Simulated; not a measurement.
# AlSiH (triplet): one geometry, many settings at a displaced geometry (v1)

What do other methods and options give for AlSiH (triplet) at this geometry, and how long do they take?

The runs use an electronic-structure code, Gaussian basis; the settings change from run to run.

24 further runs of the same task are left out: 8 that didn't finish, 16 set aside as unsound or not needed.

### Step 1. The system

The geometry is a PBE0/def2-TZVP stationary point (not a proven minimum) with its atoms shifted at random (size 0.040 Å).

3 atoms, charge 0, spin multiplicity 3.

Atoms are counted from 1 here; the program's logs count them from 0.

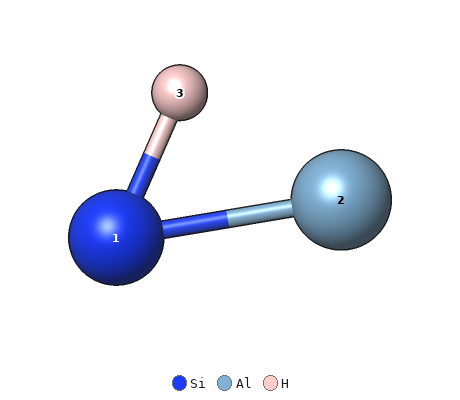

The geometry (silicon blue, aluminium light blue, hydrogen pink); atoms are numbered from 1 in the order of the file.

As a file:

```tsv
atom	x (Å)	y (Å)	z (Å)
Si1	-0.0004	-0.0290	1.1717
Al2	-0.0013	-0.0209	-1.2297
H3	0.0467	1.3679	0.2680
```

### Step 2. BCCD(T) on UHF/cc-pVDZ

in.yaml

```yaml
crystal:
  periodic: [false, false, false]
  atoms:
    - {symbol: Si, position_ang: [-0.000446, -0.028970, 1.171745]}
    - {symbol: Al, position_ang: [-0.001279, -0.020944, -1.229699]}
    - {symbol: H, position_ang: [0.046685, 1.367882, 0.267998]}
basis:
  gaussian: {orbitals: cc-pVDZ, fitting: {mean_field: def2-universal-jkfit}}
magnetization: {spin_polarized: true, initial_magnetization: 2}
correlation: {method: bccd_t, electrons: valence}
scf: {omitted_lower_state_checks: [cluster_reference]}
```

The run is started by

```sh
$ dft run in.yaml --threads 1 --pin off --events-out ev --progress --plain --max-ram 2393MiB
```

The log of the run:

```text
Functional definition: HF
  name "HF"
  cite "Fock, Z. Phys. 61, 126 (1930) doi:10.1007/BF01340294"
  parent pbe
  exchange = exact_x
  correlation = 0
these checks for a lower state are left out or cut short: cluster_reference
274 factors; integrals over basis functions are off by at most 4.0e-1 eV
mean field evaluation 1: about -14458.3206 eV, gradient 5.7e0 eV
mean field evaluation 2: about -14458.7988 eV, gradient 2.3e0 eV
mean field evaluation 4: about -14458.9350 eV, gradient 5.4e-1 eV
mean field evaluation 8: about -14457.8241 eV, gradient 4.5e0 eV
mean field evaluation 16: about -14458.9571 eV, gradient 9.6e-6 eV
mean field -14458.95705468 eV, -531.3568711265 hartree, gradient 9.6e-6 eV, S^2 2.079021; 2 other end points of the search recorded, 0 dependent functions left out
10 core orbitals not correlated: weight in the atoms' cores, before any rotation towards them, 1.000 or more for the frozen orbitals, at most 0.000 for the correlated occupied ones
reference -14458.95705468 eV, -531.3568711265 hartree; 5, 3 occupied and 26, 28 virtual orbitals, 274 factors
second order -3.20343222 eV of doubles, -0.00000000 eV of singles
cycle   1  -3.84670324 eV  change   -6.4e-1 eV  update   8.9e-2
cycle   2  -4.13781041 eV  change   -2.9e-1 eV  update   4.3e-2
cycle   3  -4.16367174 eV  change   -2.6e-2 eV  update   2.0e-2
cycle   4  -4.15684942 eV  change    6.8e-3 eV  update   1.0e-2
cycle   5  -4.15540911 eV  change    1.4e-3 eV  update   5.3e-3
cycle   6  -4.15328209 eV  change    2.1e-3 eV  update   2.4e-3
cycle   7  -4.15351043 eV  change   -2.3e-4 eV  update   1.2e-3
cycle   8  -4.15388728 eV  change   -3.8e-4 eV  update   6.0e-4
cycle   9  -4.15324739 eV  change    6.4e-4 eV  update   2.6e-4
cycle  10  -4.15335758 eV  change   -1.1e-4 eV  update   1.2e-4
cycle  11  -4.15332717 eV  change    3.0e-5 eV  update   6.1e-5
cycle  12  -4.15331866 eV  change    8.5e-6 eV  update   3.0e-5
cycle  13  -4.15329792 eV  change    2.1e-5 eV  update   1.5e-5
cycle  14  -4.15329837 eV  change   -4.5e-7 eV  update   6.6e-6
perturbative correction -0.19533781 eV, -0.0071785321 hartree
Total energy: -14463.30569086 eV, -531.5166805585 hartree
Checks for a lower state left out: cluster_reference
```

Run time: 0.78 s. Hardware: 1 thread of Arm Neoverse V1, shared host.

From the report: ⟨S²⟩ of the determinant 2.079 (pure triplet: 2.00); correlation -4.3486 eV; largest double amplitude 0.07.

### Step 3. BCCD(T) on UHF/cc-pVDZ

in.yaml, as its differences from that of step 2:

```diff
@@ -7,5 +7,4 @@
 basis:
-  gaussian: {orbitals: cc-pVDZ, fitting: {mean_field: def2-universal-jkfit}}
+  gaussian: {orbitals: cc-pVDZ, point_charges: [{charge: -1.00, position_ang: [3.072, 0.255, 0.452]}]}
 magnetization: {spin_polarized: true, initial_magnetization: 2}
 correlation: {method: bccd_t, electrons: valence}
-scf: {omitted_lower_state_checks: [cluster_reference]}
```

Launched as before.

The log of the run:

```text
Functional definition: HF
  name "HF"
  cite "Fock, Z. Phys. 61, 126 (1930) doi:10.1007/BF01340294"
  parent pbe
  exchange = exact_x
  correlation = 0
411 factors; integrals over basis functions are off by at most 9.7e-4 eV
mean field evaluation 1: about -14458.7319 eV, gradient 5.8e0 eV
mean field evaluation 2: about -14458.7362 eV, gradient 5.8e0 eV
mean field evaluation 4: about -14459.3475 eV, gradient 1.1e0 eV
mean field evaluation 8: about -14459.4025 eV, gradient 1.9e-1 eV
mean field evaluation 16: about -14459.3425 eV, gradient 1.1e0 eV
mean field evaluation 32: about -14457.9592 eV, gradient 2.0e0 eV
mean field evaluation 64: about -14456.5021 eV, gradient 4.3e-1 eV
mean field -14459.40610204 eV, -531.3733733123 hartree, gradient 2.3e-6 eV, S^2 2.084198; 2 other end points of the search recorded, 0 dependent functions left out
10 core orbitals not correlated: weight in the atoms' cores, before any rotation towards them, 1.000 or more for the frozen orbitals, at most 0.000 for the correlated occupied ones
reference -14459.40610204 eV, -531.3733733123 hartree; 5, 3 occupied and 26, 28 virtual orbitals, 411 factors
second order -3.16767906 eV of doubles, -0.00000000 eV of singles
cycle   1  -3.81289963 eV  change   -6.5e-1 eV  update   9.0e-2
cycle   2  -4.10893543 eV  change   -3.0e-1 eV  update   4.4e-2
cycle   3  -4.13793118 eV  change   -2.9e-2 eV  update   2.2e-2
cycle   4  -4.13113129 eV  change    6.8e-3 eV  update   1.2e-2
cycle   5  -4.13003319 eV  change    1.1e-3 eV  update   6.4e-3
cycle   6  -4.12734624 eV  change    2.7e-3 eV  update   3.0e-3
cycle   7  -4.12769569 eV  change   -3.5e-4 eV  update   1.7e-3
cycle   8  -4.12828366 eV  change   -5.9e-4 eV  update   8.4e-4
cycle   9  -4.12732306 eV  change    9.6e-4 eV  update   3.7e-4
cycle  10  -4.12753154 eV  change   -2.1e-4 eV  update   1.7e-4
cycle  11  -4.12750060 eV  change    3.1e-5 eV  update   9.1e-5
cycle  12  -4.12748719 eV  change    1.3e-5 eV  update   4.3e-5
cycle  13  -4.12746290 eV  change    2.4e-5 eV  update   2.1e-5
cycle  14  -4.12746355 eV  change   -6.5e-7 eV  update   9.4e-6
perturbative correction -0.19671312 eV, -0.0072290738 hartree
Total energy: -14463.73027870 eV, -531.5322838739 hartree
```

Run time: 1.4 s. Hardware: 1 thread of Arm Neoverse V1, shared host.

From the report: ⟨S²⟩ of the determinant 2.084 (pure triplet: 2.00); correlation -4.3242 eV; largest double amplitude 0.06.

### Step 4. CCSD on UHF/6-31G

in.yaml

```yaml
crystal:
  periodic: [false, false, false]
  atoms:
    - {symbol: Si, position_ang: [-0.000446, -0.028970, 1.171745]}
    - {symbol: Al, position_ang: [-0.001279, -0.020944, -1.229699]}
    - {symbol: H, position_ang: [0.046685, 1.367882, 0.267998]}
basis:
  gaussian: {orbitals: 6-31G, fitting: {mean_field: def2-universal-jkfit}}
magnetization: {spin_polarized: true, initial_magnetization: 2}
correlation: {method: ccsd, electrons: outside_noble_gas}
```

Launched as before.

The log of the run:

```text
Functional definition: HF
  name "HF"
  cite "Fock, Z. Phys. 61, 126 (1930) doi:10.1007/BF01340294"
  parent pbe
  exchange = exact_x
  correlation = 0
274 factors; integrals over basis functions are off by at most 9.4e-2 eV
mean field evaluation 1: about -14456.5730 eV, gradient 5.1e0 eV
mean field evaluation 2: about -14456.9612 eV, gradient 2.1e0 eV
mean field evaluation 4: about -14457.0730 eV, gradient 4.3e-1 eV
mean field evaluation 8: about -14456.5728 eV, gradient 5.1e0 eV
mean field evaluation 16: about -14457.0850 eV, gradient 1.1e-1 eV
mean field evaluation 32: about -14454.4001 eV, gradient 7.2e-4 eV
mean field -14457.08545282 eV, -531.2880910265 hartree, gradient 6.7e-6 eV, S^2 2.048713; 3 other end points of the search recorded, 0 dependent functions left out
determinant -14457.08545282 eV, -531.2880910265 hartree, with singles and doubles -14459.56862875 eV, -531.3793460589 hartree
determinant -14454.40008904 eV, -531.1894057280 hartree, with singles and doubles -14456.72200524 eV, -531.2747345745 hartree
10 core orbitals not correlated: weight in the atoms' cores, before any rotation towards them, 1.000 or more for the frozen orbitals, at most 0.000 for the correlated occupied ones
reference -14457.08545282 eV, -531.2880910265 hartree; 5, 3 occupied and 13, 15 virtual orbitals, 274 factors
second order -1.74171523 eV of doubles, -0.00000000 eV of singles
cycle   1  -2.48234231 eV  change    8.3e-4 eV  update   1.7e-3
cycle   2  -2.48165661 eV  change    6.9e-4 eV  update   1.2e-3
cycle   3  -2.48185242 eV  change   -2.0e-4 eV  update   4.4e-4
cycle   4  -2.48212419 eV  change   -2.7e-4 eV  update   2.4e-4
cycle   5  -2.48231305 eV  change   -1.9e-4 eV  update   7.9e-5
cycle   6  -2.48238518 eV  change   -7.2e-5 eV  update   2.3e-5
cycle   7  -2.48238157 eV  change    3.6e-6 eV  update   7.9e-6
Total energy: -14459.56783439 eV, -531.3793168666 hartree
```

Run time: 0.63 s. Hardware: 1 thread of Arm Neoverse V1, shared host.

From the report: ⟨S²⟩ of the determinant 2.049 (pure triplet: 2.00); correlation -2.4824 eV; T1 0.040; largest double amplitude 0.10.

### Step 5. HF/def2-SVPD

in.yaml

```yaml
crystal:
  periodic: [false, false, false]
  atoms:
    - {symbol: Si, position_ang: [-0.000446, -0.028970, 1.171745]}
    - {symbol: Al, position_ang: [-0.001279, -0.020944, -1.229699]}
    - {symbol: H, position_ang: [0.046685, 1.367882, 0.267998]}
basis:
  gaussian: {orbitals: def2-SVPD}
magnetization: {spin_polarized: false, initial_magnetization: 2}
hamiltonian: {xc: hf}
accuracy: high
output: {orbitals: {seedname: orbitals}}
```

Launched as before.

The log of the run:

```text
Functional definition: HF
  name "HF"
  cite "Fock, Z. Phys. 61, 126 (1930) doi:10.1007/BF01340294"
  parent pbe
  exchange = exact_x
  correlation = 0
982 factors; integrals over basis functions are off by at most 4.0e-9 eV
mean field evaluation 1: about -14453.5682 eV, gradient 5.9e0 eV
mean field evaluation 2: about -14453.5939 eV, gradient 5.9e0 eV
mean field evaluation 4: about -14453.9704 eV, gradient 1.4e0 eV
mean field evaluation 8: about -14453.9989 eV, gradient 1.8e-1 eV
mean field evaluation 16: about -14454.0016 eV, gradient 2.9e-8 eV
mean field -14454.00162270 eV, -531.1747623600 hartree, gradient 2.9e-8 eV, S^2 2.000000; 0 other end points of the search recorded, 0 dependent functions left out
reference -14454.00162270 eV, -531.1747623600 hartree; 15, 13 occupied and 41, 43 virtual orbitals, 982 factors
Total energy: -14454.00162270 eV, -531.1747623600 hartree
```

Run time: 0.81 s. Hardware: 1 thread of Arm Neoverse V1, shared host.

### Step 6. MRCISD+Q(4,4)/6-31G

in.yaml

```yaml
crystal:
  periodic: [false, false, false]
  atoms:
    - {symbol: Si, position_ang: [-0.000446, -0.028970, 1.171745]}
    - {symbol: Al, position_ang: [-0.001279, -0.020944, -1.229699]}
    - {symbol: H, position_ang: [0.046685, 1.367882, 0.267998]}
basis:
  gaussian: {orbitals: 6-31G}
magnetization: {spin_polarized: false, initial_magnetization: 2}
correlation: {method: fic_mrcisd_q, electrons: outside_noble_gas, active_space: {window: {electrons: 4, orbitals: 4}, states: [{multiplicity: 3, weights: [1, 1, 0.5, 1]}, {multiplicity: 5, weights: [1]}]}}
scf: {lower_state_search: off}
```

The command is unchanged.

The log of the run:

```text
Functional definition: HF
  name "HF"
  cite "Fock, Z. Phys. 61, 126 (1930) doi:10.1007/BF01340294"
  parent pbe
  exchange = exact_x
  correlation = 0
these checks for a lower state are left out or cut short: stability, starts, cluster_reference, orbital_swaps, neighbouring_geometries, increment
567 factors; integrals over basis functions are off by at most 1.2e-7 eV
mean field evaluation 1: about -14456.5956 eV, gradient 5.0e0 eV
mean field evaluation 2: about -14456.5987 eV, gradient 5.0e0 eV
mean field evaluation 4: about -14456.8897 eV, gradient 1.2e0 eV
mean field evaluation 8: about -14456.9246 eV, gradient 4.6e-2 eV
mean field -14456.92471139 eV, -531.2821838879 hartree, gradient 2.9e-6 eV, S^2 2.000000; 0 other end points of the search recorded, 0 dependent functions left out
reference -14456.92471139 eV, -531.2821838879 hartree; 15, 13 occupied and 13, 15 virtual orbitals, 567 factors
state -14457.25661336 eV, -531.2943810605 hartree
state -14455.35398968 eV, -531.2244609298 hartree
state -14454.93132538 eV, -531.2089283033 hartree
state -14454.19514151 eV, -531.1818740450 hartree
contracted CI cycle   1: correlation 0.00000000 eV, 0.0000000000 hartree, residual 8.12e0 eV
contracted CI cycle   2: correlation -2.03123560 eV, -0.0746465315 hartree, residual 1.82e0 eV
contracted CI cycle   3: correlation -2.16036769 eV, -0.0793920481 hartree, residual 5.96e-1 eV
contracted CI cycle   4: correlation -2.17383643 eV, -0.0798870153 hartree, residual 1.93e-1 eV
contracted CI cycle   5: correlation -2.17543175 eV, -0.0799456423 hartree, residual 7.27e-2 eV
contracted CI cycle   6: correlation -2.17565127 eV, -0.0799537093 hartree, residual 2.37e-2 eV
contracted CI cycle   7: correlation -2.17567845 eV, -0.0799547081 hartree, residual 9.05e-3 eV
contracted CI cycle   8: correlation -2.17568226 eV, -0.0799548482 hartree, residual 3.75e-3 eV
contracted CI cycle   9: correlation -2.17568292 eV, -0.0799548726 hartree, residual 1.51e-3 eV
contracted CI cycle  10: correlation -2.17568302 eV, -0.0799548764 hartree, residual 5.20e-4 eV
state -14457.25661336 eV, -531.2943810605 hartree; corrected -14459.63143428 eV, -531.3816541197 hartree
contracted CI cycle   1: correlation 0.00000000 eV, 0.0000000000 hartree, residual 7.62e0 eV
contracted CI cycle   2: correlation -1.79941357 eV, -0.0661272291 hartree, residual 1.54e0 eV
contracted CI cycle   3: correlation -1.90141579 eV, -0.0698757414 hartree, residual 5.56e-1 eV
contracted CI cycle   4: correlation -1.91495352 eV, -0.0703732437 hartree, residual 2.13e-1 eV
contracted CI cycle   5: correlation -1.91764160 eV, -0.0704720290 hartree, residual 1.15e-1 eV
contracted CI cycle   6: correlation -1.91850490 eV, -0.0705037545 hartree, residual 6.46e-2 eV
contracted CI cycle   7: correlation -1.91878683 eV, -0.0705141153 hartree, residual 3.47e-2 eV
contracted CI cycle   8: correlation -1.91885801 eV, -0.0705167312 hartree, residual 1.65e-2 eV
contracted CI cycle   9: correlation -1.91887131 eV, -0.0705172201 hartree, residual 6.43e-3 eV
contracted CI cycle  10: correlation -1.91887329 eV, -0.0705172928 hartree, residual 2.29e-3 eV
contracted CI cycle  11: correlation -1.91887356 eV, -0.0705173027 hartree, residual 9.06e-4 eV
state -14455.35398968 eV, -531.2244609298 hartree; corrected -14457.44175436 eV, -531.3011848668 hartree
contracted CI cycle   1: correlation 0.00000000 eV, 0.0000000000 hartree, residual 7.80e0 eV
contracted CI cycle   2: correlation -1.90858275 eV, -0.0701391223 hartree, residual 1.62e0 eV
contracted CI cycle   3: correlation -2.02811425 eV, -0.0745318238 hartree, residual 5.84e-1 eV
contracted CI cycle   4: correlation -2.04292822 eV, -0.0750762273 hartree, residual 2.05e-1 eV
contracted CI cycle   5: correlation -2.04540923 eV, -0.0751674028 hartree, residual 1.04e-1 eV
contracted CI cycle   6: correlation -2.04608506 eV, -0.0751922390 hartree, residual 6.47e-2 eV
contracted CI cycle   7: correlation -2.04634247 eV, -0.0752016989 hartree, residual 3.66e-2 eV
contracted CI cycle   8: correlation -2.04641908 eV, -0.0752045140 hartree, residual 1.80e-2 eV
contracted CI cycle   9: correlation -2.04643398 eV, -0.0752050615 hartree, residual 7.12e-3 eV
contracted CI cycle  10: correlation -2.04643628 eV, -0.0752051460 hartree, residual 2.63e-3 eV
contracted CI cycle  11: correlation -2.04643661 eV, -0.0752051584 hartree, residual 1.09e-3 eV
contracted CI cycle  12: correlation -2.04643668 eV, -0.0752051609 hartree, residual 5.69e-4 eV
state -14454.93132538 eV, -531.2089283033 hartree; corrected -14457.18176514 eV, -531.2916304391 hartree
contracted CI cycle   1: correlation 0.00000000 eV, 0.0000000000 hartree, residual 7.87e0 eV
contracted CI cycle   2: correlation -1.97360661 eV, -0.0725287050 hartree, residual 1.82e0 eV
contracted CI cycle   3: correlation -2.11141542 eV, -0.0775930857 hartree, residual 5.85e-1 eV
contracted CI cycle   4: correlation -2.12721347 eV, -0.0781736532 hartree, residual 2.27e-1 eV
contracted CI cycle   5: correlation -2.13141451 eV, -0.0783280385 hartree, residual 1.79e-1 eV
contracted CI cycle   6: correlation -2.13440987 eV, -0.0784381159 hartree, residual 1.34e-1 eV
contracted CI cycle   7: correlation -2.13574624 eV, -0.0784872265 hartree, residual 7.73e-2 eV
contracted CI cycle   8: correlation -2.13612230 eV, -0.0785010467 hartree, residual 3.97e-2 eV
contracted CI cycle   9: correlation -2.13620776 eV, -0.0785041872 hartree, residual 1.68e-2 eV
contracted CI cycle  10: correlation -2.13622153 eV, -0.0785046933 hartree, residual 6.11e-3 eV
contracted CI cycle  11: correlation -2.13622338 eV, -0.0785047611 hartree, residual 2.24e-3 eV
contracted CI cycle  12: correlation -2.13622364 eV, -0.0785047709 hartree, residual 9.12e-4 eV
contracted CI cycle  13: correlation -2.13622369 eV, -0.0785047727 hartree, residual 4.18e-4 eV
state -14454.19514151 eV, -531.1818740450 hartree; corrected -14456.59200858 eV, -531.2699572853 hartree
state -14454.20477892 eV, -531.1822282132 hartree
contracted CI cycle   1: correlation 0.00000000 eV, 0.0000000000 hartree, residual 7.22e0 eV
contracted CI cycle   2: correlation -1.62543724 eV, -0.0597337166 hartree, residual 1.21e0 eV
contracted CI cycle   3: correlation -1.69775274 eV, -0.0623912625 hartree, residual 4.27e-1 eV
contracted CI cycle   4: correlation -1.70664773 eV, -0.0627181473 hartree, residual 1.78e-1 eV
contracted CI cycle   5: correlation -1.70868913 eV, -0.0627931675 hartree, residual 9.44e-2 eV
contracted CI cycle   6: correlation -1.70941725 eV, -0.0628199251 hartree, residual 6.64e-2 eV
contracted CI cycle   7: correlation -1.70976676 eV, -0.0628327696 hartree, residual 4.30e-2 eV
contracted CI cycle   8: correlation -1.70987809 eV, -0.0628368607 hartree, residual 1.97e-2 eV
contracted CI cycle   9: correlation -1.70989617 eV, -0.0628375252 hartree, residual 6.97e-3 eV
contracted CI cycle  10: correlation -1.70989855 eV, -0.0628376126 hartree, residual 2.64e-3 eV
contracted CI cycle  11: correlation -1.70989890 eV, -0.0628376257 hartree, residual 1.09e-3 eV
state -14454.20477892 eV, -531.1822282132 hartree; corrected -14456.05420162 eV, -531.2501932439 hartree
Total energy: -14457.40228476 eV, -531.2997343856 hartree
Checks for a lower state left out: stability, starts, cluster_reference, orbital_swaps, neighbouring_geometries, increment
```

Run time: 1.2 s. Hardware: 1 thread of Arm Neoverse V1, shared host.

From the report: 16 determinants; active occupations (of the averaged states) 1.45, 1.09, 0.87, 0.59.

### Step 7. MP2 on UHF/def2-SVP

in.yaml

```yaml
crystal:
  periodic: [false, false, false]
  atoms:
    - {symbol: Si, position_ang: [-0.000446, -0.028970, 1.171745]}
    - {symbol: Al, position_ang: [-0.001279, -0.020944, -1.229699]}
    - {symbol: H, position_ang: [0.046685, 1.367882, 0.267998]}
basis:
  gaussian: {orbitals: def2-SVP}
magnetization: {spin_polarized: true, initial_magnetization: 2}
correlation: {method: mp2, electrons: valence}
scf: {lower_state_search: light}
output: {forces: true}
```

Same command.

The log of the run:

```text
Functional definition: HF
  name "HF"
  cite "Fock, Z. Phys. 61, 126 (1930) doi:10.1007/BF01340294"
  parent pbe
  exchange = exact_x
  correlation = 0
377 factors; integrals over basis functions are off by at most 1.2e-3 eV
mean field evaluation 1: about -14453.5135 eV, gradient 5.6e0 eV
mean field evaluation 2: about -14453.5153 eV, gradient 5.6e0 eV
mean field evaluation 4: about -14454.0697 eV, gradient 1.2e0 eV
mean field evaluation 8: about -14454.1281 eV, gradient 7.6e-2 eV
mean field evaluation 16: about -14454.1271 eV, gradient 1.8e-1 eV
mean field -14454.12864426 eV, -531.1794303162 hartree, gradient 8.0e-6 eV, S^2 2.078667; 2 other end points of the search recorded, 0 dependent functions left out
10 core orbitals not correlated: weight in the atoms' cores, before any rotation towards them, 1.000 or more for the frozen orbitals, at most 0.000 for the correlated occupied ones
reference -14454.12864426 eV, -531.1794303162 hartree; 5, 3 occupied and 26, 28 virtual orbitals, 377 factors
second order -3.14015211 eV of doubles, -0.00000000 eV of singles
the calculation of the forces begins
Total energy: -14457.26879637 eV, -531.2948287778 hartree
Atom 0 at    -0.000446    -0.028970     1.171745 Å, force     0.019158     0.568929    -0.450443 eV/Å
Atom 1 at    -0.001279    -0.020944    -1.229699 Å, force     0.001747     0.049473     0.136182 eV/Å
Atom 2 at     0.046685     1.367882     0.267998 Å, force    -0.020905    -0.618401     0.314262 eV/Å
Dipole moment:    -0.000452    -0.009809    -0.256750 e Å
```

It took 0.54 s on 1 thread of Arm Neoverse V1, shared host.

From the report: ⟨S²⟩ of the determinant 2.079 (pure triplet: 2.00).

(Part 1 of 2 ends here.)
